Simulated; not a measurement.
**GeAsH₃ (singlet): one geometry, many settings at a displaced geometry (v2)**

What do other methods and options give for GeAsH₃ (singlet) at this geometry, and how long do they take?

Computed with an electronic-structure code, Gaussian basis. Level: the settings change from run to run.

18 further runs of the same task are left out: 5 that didn't finish, 13 set aside as unsound or not needed.

**1. The system**

The geometry is a PBE0/def2-TZVP stationary point (not a proven minimum) with its atoms shifted at random (size 0.100 Å). No spin-orbit coupling is included. The filled d shell of Ge, As may be among the frozen orbitals whatever the setting's name suggests; the logs give the count.

5 atoms, charge 0, spin multiplicity 1.

Atoms are counted from 1 here; the program's logs count them from 0.

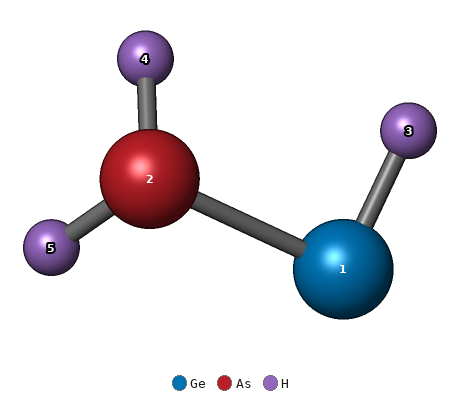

The geometry (germanium blue, arsenic red, hydrogen purple); atoms are numbered from 1 in the order of the file.

**2. HF/STO-3G**

File in.yaml:

```yaml
crystal:
  periodic: [false, false, false]
  atoms:
    - {symbol: Ge, position_ang: [0.061278, 0.035838, 1.241151]}
    - {symbol: As, position_ang: [-0.035412, -0.013514, -1.181091]}
    - {symbol: H, position_ang: [0.029752, -1.582030, 1.266154]}
    - {symbol: H, position_ang: [-0.987666, -1.108193, -1.391012]}
    - {symbol: H, position_ang: [-0.826025, 1.112019, -1.529954]}
basis:
  gaussian: {orbitals: STO-3G}
magnetization: {spin_polarized: false}
hamiltonian: {xc: hf, pseudopotentials: {relativity: none}}
output: {orbitals: {seedname: orbitals}}
```

Run with:

```sh
dft run in.yaml --threads 1 --pin off --events-out ev --progress --plain --max-ram 2393MiB
```

Log:

```text
Functional definition: HF
  name "HF"
  cite "Fock, Z. Phys. 61, 126 (1930) doi:10.1007/BF01340294"
  parent pbe
  exchange = exact_x
  correlation = 0
396 factors; integrals over basis functions are off by at most 1.9e-5 eV
mean field evaluation 1: about -115994.4824 eV, gradient 7.6e0 eV
mean field evaluation 2: about -115994.4882 eV, gradient 7.6e0 eV
mean field evaluation 4: about -115994.8181 eV, gradient 5.7e-1 eV
mean field evaluation 8: about -115994.8210 eV, gradient 1.3e-5 eV
mean field -115994.82104610 eV, -4262.7310493307 hartree, gradient 1.3e-5 eV, S^2 0.000000; 0 other end points of the search recorded, 0 dependent functions left out
reference -115994.82104610 eV, -4262.7310493307 hartree; 34, 34 occupied and 5, 5 virtual orbitals, 396 factors
Total energy: -115994.82104610 eV, -4262.7310493307 hartree
```

It took 0.24 s on 1 thread of Arm Neoverse V2, shared host.

**3. CCSD(T) on UHF/cc-pVDZ**

in.yaml, as its differences from that of step 2:

```diff
@@ -9,5 +9,5 @@
 basis:
-  gaussian: {orbitals: STO-3G}
-magnetization: {spin_polarized: false}
-hamiltonian: {xc: hf, pseudopotentials: {relativity: none}}
-output: {orbitals: {seedname: orbitals}}
+  gaussian: {orbitals: cc-pVDZ}
+magnetization: {spin_polarized: true, initial_magnetization: 0}
+correlation: {method: ccsd_t, electrons: outside_noble_gas}
+scf: {lower_state_search: off}
```

Launched as before.

Log, shortened:

```text
Functional definition: HF
  name "HF"
  cite "Fock, Z. Phys. 61, 126 (1930) doi:10.1007/BF01340294"
  parent pbe
[...]
787 factors; integrals over basis functions are off by at most 1.1e-3 eV
[...]
mean field -117314.11641950 eV, -4311.2142600525 hartree, gradient 1.5e-6 eV, S^2 0.000000; 0 other end points of the search recorded, 0 dependent functions left out
28 core orbitals not correlated: weight in the atoms' cores, before any rotation towards them, 1.000 or more for the frozen orbitals, at most 0.000 for the correlated occupied ones
reference -117314.11641950 eV, -4311.2142600525 hartree; 6, 6 occupied and 35, 35 virtual orbitals, 787 factors
second order -5.17580963 eV of doubles, -0.00000000 eV of singles
cycle   1  -5.93777289 eV  change   -7.6e-1 eV  update   8.1e-2
[...]
cycle  12  -6.26853030 eV  change    5.6e-7 eV  update   7.6e-6
perturbative correction -0.18832352 eV, -0.0069207618 hartree
Total energy: -117320.57327332 eV, -4311.4515450537 hartree
Checks for a lower state left out: stability, starts, cluster_reference, orbital_swaps, neighbouring_geometries, increment
```

Wall time 2.4 s (1 thread of Arm Neoverse V2, shared host).

From the report: ⟨S²⟩ of the determinant 0.000 (pure singlet: 0.00); correlation -6.4569 eV; T1 0.020; largest double amplitude 0.07.

**4. BCCD(T) on RHF/cc-pVDZ**

in.yaml, as its differences from that of step 3:

```diff
@@ -9,5 +9,5 @@
 basis:
-  gaussian: {orbitals: cc-pVDZ}
-magnetization: {spin_polarized: true, initial_magnetization: 0}
-correlation: {method: ccsd_t, electrons: outside_noble_gas}
-scf: {lower_state_search: off}
+  gaussian: {orbitals: cc-pVDZ, point_charges: [{charge: 0.50, position_ang: [3.079, -0.930, 0.305]}]}
+magnetization: {spin_polarized: false}
+correlation: {method: bccd_t, electrons: outside_noble_gas}
+output: {forces: true}
```

The command is unchanged.

Log, shortened:

```text
Functional definition: HF
  name "HF"
  cite "Fock, Z. Phys. 61, 126 (1930) doi:10.1007/BF01340294"
  parent pbe
[...]
787 factors; integrals over basis functions are off by at most 1.1e-3 eV
[...]
mean field -117314.07425291 eV, -4311.2127104590 hartree, gradient 2.7e-6 eV, S^2 0.000000; 0 other end points of the search recorded, 0 dependent functions left out; unrestricted orbitals would lower it
28 core orbitals not correlated: weight in the atoms' cores, before any rotation towards them, 1.000 or more for the frozen orbitals, at most 0.000 for the correlated occupied ones
reference -117314.07425291 eV, -4311.2127104590 hartree; 6, 6 occupied and 35, 35 virtual orbitals, 787 factors
second order -5.20673778 eV of doubles, -0.00000000 eV of singles
cycle   1  -5.97950868 eV  change   -7.7e-1 eV  update   8.3e-2
[...]
cycle  14  -6.28637460 eV  change    2.8e-6 eV  update   1.6e-6
perturbative correction -0.20858200 eV, -0.0076652473 hartree
[...]
Total energy: -117320.56920952 eV, -4311.4513957118 hartree
Atom 0 at     0.061278     0.035838     1.241151 Å, force    -0.144854     0.004014     0.344521 eV/Å
Atom 1 at    -0.035412    -0.013514    -1.181091 Å, force     1.945988    -1.244215     0.682557 eV/Å
Atom 2 at     0.029752    -1.582030     1.266154 Å, force     0.109482     0.177225    -0.081465 eV/Å
Atom 3 at    -0.987666    -1.108193    -1.391012 Å, force    -0.705039    -0.686774    -0.313795 eV/Å
Atom 4 at    -0.826025     1.112019    -1.529954 Å, force    -1.225301     1.771982    -0.553841 eV/Å
Dipole moment:    -0.358104     0.098364    -0.075143 e Å
```

Run time: 4.8 s. Hardware: 1 thread of Arm Neoverse V2, shared host.

From the report: correlation -6.4950 eV; largest double amplitude 0.08.

**5. BCCD on RHF/cc-pVDZ**

in.yaml, as its differences from that of step 4:

```diff
@@ -9,5 +9,5 @@
 basis:
-  gaussian: {orbitals: cc-pVDZ, point_charges: [{charge: 0.50, position_ang: [3.079, -0.930, 0.305]}]}
+  gaussian: {orbitals: cc-pVDZ, fitting: {mean_field: def2-universal-jkfit}}
 magnetization: {spin_polarized: false}
-correlation: {method: bccd_t, electrons: outside_noble_gas}
+correlation: {method: bccd, electrons: valence}
 output: {forces: true}
```

Launched as before.

Log, shortened:

```text
Functional definition: HF
  name "HF"
  cite "Fock, Z. Phys. 61, 126 (1930) doi:10.1007/BF01340294"
  parent pbe
[...]
586 factors; integrals over basis functions are off by at most 4.3e-1 eV
[...]
mean field -117314.11421764 eV, -4311.2141791358 hartree, gradient 2.7e-6 eV, S^2 0.000000; 0 other end points of the search recorded, 0 dependent functions left out; unrestricted orbitals would lower it
[...]
18 core orbitals not correlated: weight in the atoms' cores, before any rotation towards them, 1.000 or more for the frozen orbitals, at most 0.000 for the correlated occupied ones
reference -117314.11421764 eV, -4311.2141791358 hartree; 16, 16 occupied and 35, 35 virtual orbitals, 586 factors
second order -6.19443471 eV of doubles, -0.00000000 eV of singles
cycle   1  -6.89219024 eV  change   -7.0e-1 eV  update   8.4e-2
[...]
cycle  13  -7.22089365 eV  change   -1.9e-7 eV  update   2.9e-6
[...]
Total energy: -117321.33511129 eV, -4311.4795420829 hartree
Atom 0 at     0.061278     0.035838     1.241151 Å, force    -0.061930    -0.245764     0.170443 eV/Å
Atom 1 at    -0.035412    -0.013514    -1.181091 Å, force     2.116096    -1.198177     0.551649 eV/Å
Atom 2 at     0.029752    -1.582030     1.266154 Å, force     0.052478     0.344761    -0.020931 eV/Å
Atom 3 at    -0.987666    -1.108193    -1.391012 Å, force    -0.757217    -0.587985    -0.239254 eV/Å
Atom 4 at    -0.826025     1.112019    -1.529954 Å, force    -1.349427     1.687165    -0.461907 eV/Å
Dipole moment:    -0.150028     0.034926     0.019141 e Å
```

It took 7 s on 1 thread of Arm Neoverse V2, shared host.

From the report: correlation -7.2209 eV; largest double amplitude 0.07.

**6. CCSD on RHF/cc-pVDZ**

in.yaml, as its differences from that of step 5:

```diff
@@ -9,5 +9,4 @@
 basis:
-  gaussian: {orbitals: cc-pVDZ, fitting: {mean_field: def2-universal-jkfit}}
+  gaussian: {orbitals: cc-pVDZ}
 magnetization: {spin_polarized: false}
-correlation: {method: bccd, electrons: valence}
-output: {forces: true}
+correlation: {method: ccsd, electrons: outside_noble_gas}
```

Launched as before.

Log, shortened:

```text
Functional definition: HF
  name "HF"
  cite "Fock, Z. Phys. 61, 126 (1930) doi:10.1007/BF01340294"
  parent pbe
[...]
787 factors; integrals over basis functions are off by at most 1.1e-3 eV
[...]
mean field -117314.11641950 eV, -4311.2142600525 hartree, gradient 2.1e-6 eV, S^2 0.000000; 0 other end points of the search recorded, 0 dependent functions left out; unrestricted orbitals would lower it
28 core orbitals not correlated: weight in the atoms' cores, before any rotation towards them, 1.000 or more for the frozen orbitals, at most 0.000 for the correlated occupied ones
reference -117314.11641950 eV, -4311.2142600525 hartree; 6, 6 occupied and 35, 35 virtual orbitals, 787 factors
second order -5.17580963 eV of doubles, -0.00000000 eV of singles
cycle   1  -5.93777296 eV  change   -7.6e-1 eV  update   8.1e-2
[...]
cycle  12  -6.26853063 eV  change    1.4e-6 eV  update   7.5e-6
Total energy: -117320.38495013 eV, -4311.4446243043 hartree
```

It took 2 s on 1 thread of Arm Neoverse V2, shared host.

From the report: correlation -6.2685 eV; T1 0.020; largest double amplitude 0.07.

**7. MP2 on UHF/cc-pVDZ**

in.yaml, as its differences from that of step 6:

```diff
@@ -10,3 +10,6 @@
   gaussian: {orbitals: cc-pVDZ}
-magnetization: {spin_polarized: false}
-correlation: {method: ccsd, electrons: outside_noble_gas}
+magnetization: {spin_polarized: true, initial_magnetization: 0}
+hamiltonian: {pseudopotentials: {relativity: none}}
+correlation: {method: mp2, electrons: valence}
+scf: {lower_state_search: full}
+output: {forces: true}
```

Launched as before.

Log, shortened:

```text
Functional definition: HF
  name "HF"
  cite "Fock, Z. Phys. 61, 126 (1930) doi:10.1007/BF01340294"
  parent pbe
[...]
787 factors; integrals over basis functions are off by at most 1.1e-3 eV
[...]
mean field -117314.12433221 eV, -4311.2145508392 hartree, gradient 4.5e-6 eV, S^2 0.134036; 3 other end points of the search recorded, 0 dependent functions left out
18 core orbitals not correlated: weight in the atoms' cores, before any rotation towards them, 1.000 or more for the frozen orbitals, at most 0.000 for the correlated occupied ones
reference -117314.12433221 eV, -4311.2145508392 hartree; 16, 16 occupied and 35, 35 virtual orbitals, 787 factors
second order -6.11956759 eV of doubles, -0.00000000 eV of singles
[...]
Total energy: -117320.24389980 eV, -4311.4394408002 hartree
Atom 0 at     0.061278     0.035838     1.241151 Å, force     0.013778    -0.035156     0.162678 eV/Å
Atom 1 at    -0.035412    -0.013514    -1.181091 Å, force     1.820951    -1.403603     0.806427 eV/Å
Atom 2 at     0.029752    -1.582030     1.266154 Å, force     0.016531     0.342226    -0.234724 eV/Å
Atom 3 at    -0.987666    -1.108193    -1.391012 Å, force    -0.607352    -0.541824    -0.335511 eV/Å
Atom 4 at    -0.826025     1.112019    -1.529954 Å, force    -1.243907     1.638357    -0.398869 eV/Å
Dipole moment:    -0.169617    -0.019105     0.002178 e Å
```

It took 7 s on 1 thread of Arm Neoverse V2, shared host.

From the report: ⟨S²⟩ of the determinant 0.134 (pure singlet: 0.00).

**8. CISD/cc-pVDZ**

in.yaml, as its differences from that of step 7:

```diff
@@ -10,6 +10,3 @@
   gaussian: {orbitals: cc-pVDZ}
-magnetization: {spin_polarized: true, initial_magnetization: 0}
-hamiltonian: {pseudopotentials: {relativity: none}}
-correlation: {method: mp2, electrons: valence}
-scf: {lower_state_search: full}
-output: {forces: true}
+correlation: {active_space: {ras: {orbitals: [6, 0, 35], electrons: 12, max_holes: 2, max_particles: 2}, fixed_orbitals: true}}
+accuracy: high
```

The command is unchanged.

Log:

```text
Functional definition: HF
  name "HF"
  cite "Fock, Z. Phys. 61, 126 (1930) doi:10.1007/BF01340294"
  parent pbe
  exchange = exact_x
  correlation = 0
1494 factors; integrals over basis functions are off by at most 4.5e-9 eV
mean field evaluation 1: about -117313.4345 eV, gradient 1.0e1 eV
mean field evaluation 2: about -117313.4446 eV, gradient 1.0e1 eV
mean field evaluation 4: about -117314.1023 eV, gradient 1.3e0 eV
mean field evaluation 8: about -117314.1166 eV, gradient 1.9e-2 eV
mean field -117314.11655930 eV, -4311.2142651902 hartree, gradient 1.3e-8 eV, S^2 0.000000; 0 other end points of the search recorded, 0 dependent functions left out
reference -117314.11655930 eV, -4311.2142651902 hartree; 34, 34 occupied and 35, 35 virtual orbitals, 1494 factors
state -117319.79452226 eV, -4311.4229264803 hartree
Total energy: -117319.79452226 eV, -4311.4229264803 hartree
```

Run time: 3.7 s. Hardware: 1 thread of Arm Neoverse V2, shared host.

From the report: 62,371 determinants.

**9. BCCD(T)/cc-pVDZ**

in.yaml, as its differences from that of step 8:

```diff
@@ -10,3 +10,4 @@
   gaussian: {orbitals: cc-pVDZ}
-correlation: {active_space: {ras: {orbitals: [6, 0, 35], electrons: 12, max_holes: 2, max_particles: 2}, fixed_orbitals: true}}
-accuracy: high
+magnetization: {spin_polarized: true, initial_magnetization: 0}
+hamiltonian: {xc: {name: PBE0}}
+correlation: {method: bccd_t, electrons: outside_noble_gas}
```

Launched as before.

Log, shortened:

```text
Functional definition: PBE0
  name "PBE0"
  cite "Adamo & Barone, J. Chem. Phys. 110, 6158 (1999) doi:10.1063/1.478522"
  cite "Perdew, Burke & Ernzerhof, Phys. Rev. Lett. 77, 3865 (1996) doi:10.1103/PhysRevLett.77.3865"
  parent pbe
[...]
787 factors; integrals over basis functions are off by at most 1.1e-3 eV
[...]
mean field -117391.15952866 eV, -4314.0455420924 hartree, gradient 8.4e-6 eV, S^2 0.000000; 2 other end points of the search recorded, 0 dependent functions left out
28 core orbitals not correlated: weight in the atoms' cores, before any rotation towards them, 0.999 or more for the frozen orbitals, at most 0.000 for the correlated occupied ones
reference -117313.57217944 eV, -4311.1942595991 hartree; 6, 6 occupied and 35, 35 virtual orbitals, 787 factors
second order -5.46025306 eV of doubles, -0.21885545 eV of singles
cycle   1  -6.25863368 eV  change   -5.9e-1 eV  update   7.7e-2
[...]
cycle  11  -6.54626371 eV  change   -3.5e-6 eV  update   7.6e-6
perturbative correction -0.20008088 eV, -0.0073528367 hartree
Total energy: -117320.31852402 eV, -4311.4421831898 hartree
```

Run time: 7.5 s. Hardware: 1 thread of Arm Neoverse V2, shared host.

From the report: ⟨S²⟩ of the determinant 0.000 (pure singlet: 0.00); correlation -6.7463 eV; largest double amplitude 0.07.

**10. NEVPT2(2,5)/cc-pVDZ**

in.yaml, as its differences from that of step 9:

```diff
@@ -10,4 +10,3 @@
   gaussian: {orbitals: cc-pVDZ}
-magnetization: {spin_polarized: true, initial_magnetization: 0}
-hamiltonian: {xc: {name: PBE0}}
-correlation: {method: bccd_t, electrons: outside_noble_gas}
+correlation: {method: sc_nevpt2, electrons: outside_noble_gas, active_space: {window: {electrons: 2, orbitals: 5}}}
+output: {forces: true}
```

The command is unchanged.

Log, shortened:

```text
Functional definition: HF
  name "HF"
  cite "Fock, Z. Phys. 61, 126 (1930) doi:10.1007/BF01340294"
  parent pbe
[...]
787 factors; integrals over basis functions are off by at most 1.1e-3 eV
[...]
mean field -117314.11641950 eV, -4311.2142600525 hartree, gradient 2.1e-6 eV, S^2 0.000000; 0 other end points of the search recorded, 0 dependent functions left out; unrestricted orbitals would lower it
reference -117314.11641950 eV, -4311.2142600525 hartree; 34, 34 occupied and 35, 35 virtual orbitals, 787 factors
state -117314.90308780 eV, -4311.2431695793 hartree
state -117314.90308780 eV, -4311.2431695793 hartree; corrected -117319.34941201 eV, -4311.4065689802 hartree
[...]
Total energy: -117319.34941201 eV, -4311.4065689802 hartree
Atom 0 at     0.061278     0.035838     1.241151 Å, force    -0.074788    -0.401621     0.112064 eV/Å
Atom 1 at    -0.035412    -0.013514    -1.181091 Å, force     2.132054    -1.201361     0.561866 eV/Å
Atom 2 at     0.029752    -1.582030     1.266154 Å, force     0.055408     0.473386     0.009586 eV/Å
Atom 3 at    -0.987666    -1.108193    -1.391012 Å, force    -0.747523    -0.570610    -0.221211 eV/Å
Atom 4 at    -0.826025     1.112019    -1.529954 Å, force    -1.365151     1.700206    -0.462304 eV/Å
Dipole moment:    -0.152577     0.046667     0.070234 e Å
```

Wall time 12 s (1 thread of Arm Neoverse V2, shared host).

From the report: 25 determinants; active occupations 1.92, 0.05, 0.02, 0.01, 0.00.

**11. The runs in one table**

```
                                         level         correlated  functions   energy (eV)    time
                                     HF/STO-3G                            39  -115994.8210  0.24 s
                        CCSD(T) on UHF/cc-pVDZ  outside noble gas         69  -117320.5733   2.4 s
BCCD(T) on RHF/cc-pVDZ (beside a point charge)  outside noble gas         69  -117320.5692   4.8 s
                           BCCD on RHF/cc-pVDZ            valence         69  -117321.3351     7 s
                           CCSD on RHF/cc-pVDZ  outside noble gas         69  -117320.3850     2 s
                            MP2 on UHF/cc-pVDZ            valence         69  -117320.2439     7 s
                                  CISD/cc-pVDZ  outside noble gas         69  -117319.7945   3.7 s
            BCCD(T)/cc-pVDZ (on PBE0 orbitals)  outside noble gas         69  -117320.3185   7.5 s
                           NEVPT2(2,5)/cc-pVDZ  outside noble gas         69  -117319.3494    12 s
```

**12. Outcome**

```
quantity                      value
    runs                          9
quickest          HF/STO-3G, 0.24 s
 slowest  NEVPT2(2,5)/cc-pVDZ, 12 s
```

What this shows: Total energies in different bases, with other cores or another treatment of relativity can't be set against each other. NEVPT2(2,5)/cc-pVDZ took 48 times as long as HF/STO-3G; the jobs differ in more than the method.
